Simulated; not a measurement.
# CuBiSeO seen along its three axes

CuBiSeO (space group P4/nmm, No. 129); a = 3.858 Å and c = 8.815 Å. This is the relaxed structure, by LDA.

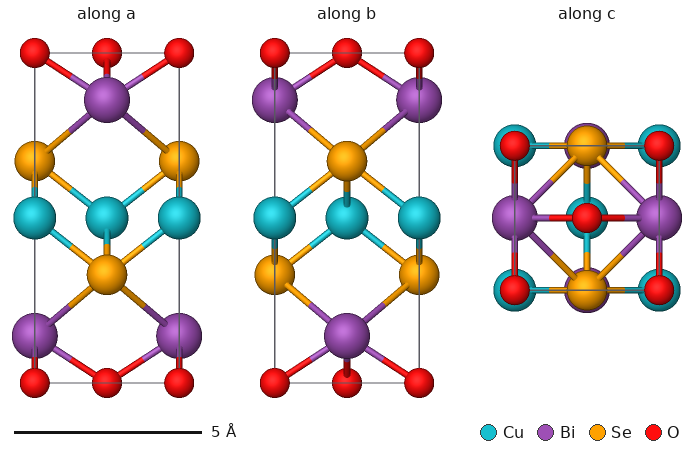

Down c the outline of the cell is a square, 3.86 Å on a side. The other two views show the cell's height c = 8.81 Å.

Atoms that lie behind one another merge in such a view: the 23 balls drawn show at 15 places down a, 15 places down b and 9 places down c.

The run (cell relaxation, LDA, CuBiSeO, 8 atoms, k-mesh 8×8×4, cutoff 420 eV) took 45 s on 8 threads of Arm Neoverse V1, shared host.
